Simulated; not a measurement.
# Locating the muon in K2MgF4

Positive muons stop in K2MgF4. The zero-field polarisation below is simulated for a site relaxed by PBE, from the dipoles of the nearest spin-1/2 nuclei alone.

Zero field, powder, muon with the nuclei of the cluster table alone, static positions. Table of muon polarisation, P(t) by time:

| time (μs) | muon polarisation, P(t) |
| --- | --- |
| 0 | 1 |
| 1 | 0.130 |
| 2 | 0.606 |
| 3 | 0.368 |
| 4 | 0.163 |
| 5 | 0.717 |
| 6 | 0.0423 |
| 7 | 0.767 |
| 8 | 0.190 |
| 9 | 0.449 |
| 10 | 0.530 |
| 11 | 0.184 |
| 12 | 0.921 |
| 13 | 0.170 |
| 14 | 0.612 |
| 15 | 0.321 |

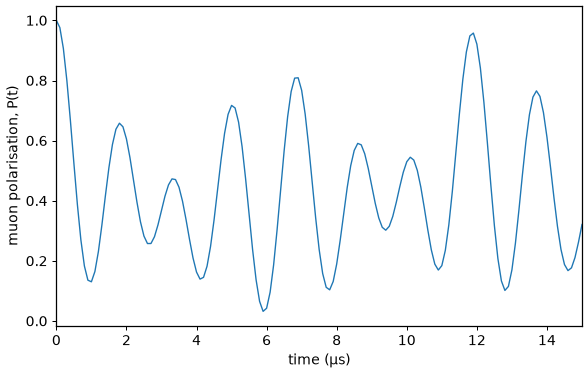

Muon polarisation, P(t), plotted against time.

**Question.** Which nuclei are coupled to the muon, and how far away are they?

The cluster is ¹⁹F at 1.08 Å and ¹⁹F at 1.21 Å. The muon's nearest atoms: F 1.08 Å, F 1.21 Å, K 2.39 Å, K 2.55 Å. Other geometries may fit nearly as well.

Measured cost of this study's runs, whether or not they are used above (relaxation of atoms and fields at the nuclei, K4Mg2HF8, 15 atoms, k-mesh 3×2×2, cutoff 420 eV), all on 2 threads of Arm Neoverse V1, shared host:

| level | charge | runs | wall time |
| --- | --- | --- | --- |
| PBE | +1 | 2 | 49 s to 3.2 min each |
| PBE, spin-polarised | 0 | 2 | 62 s to 4.3 min each |

[Hosts, paths, dates, database ids (printed as entryN), source tags and the programs' standing remarks are cut or masked in the printed files.]
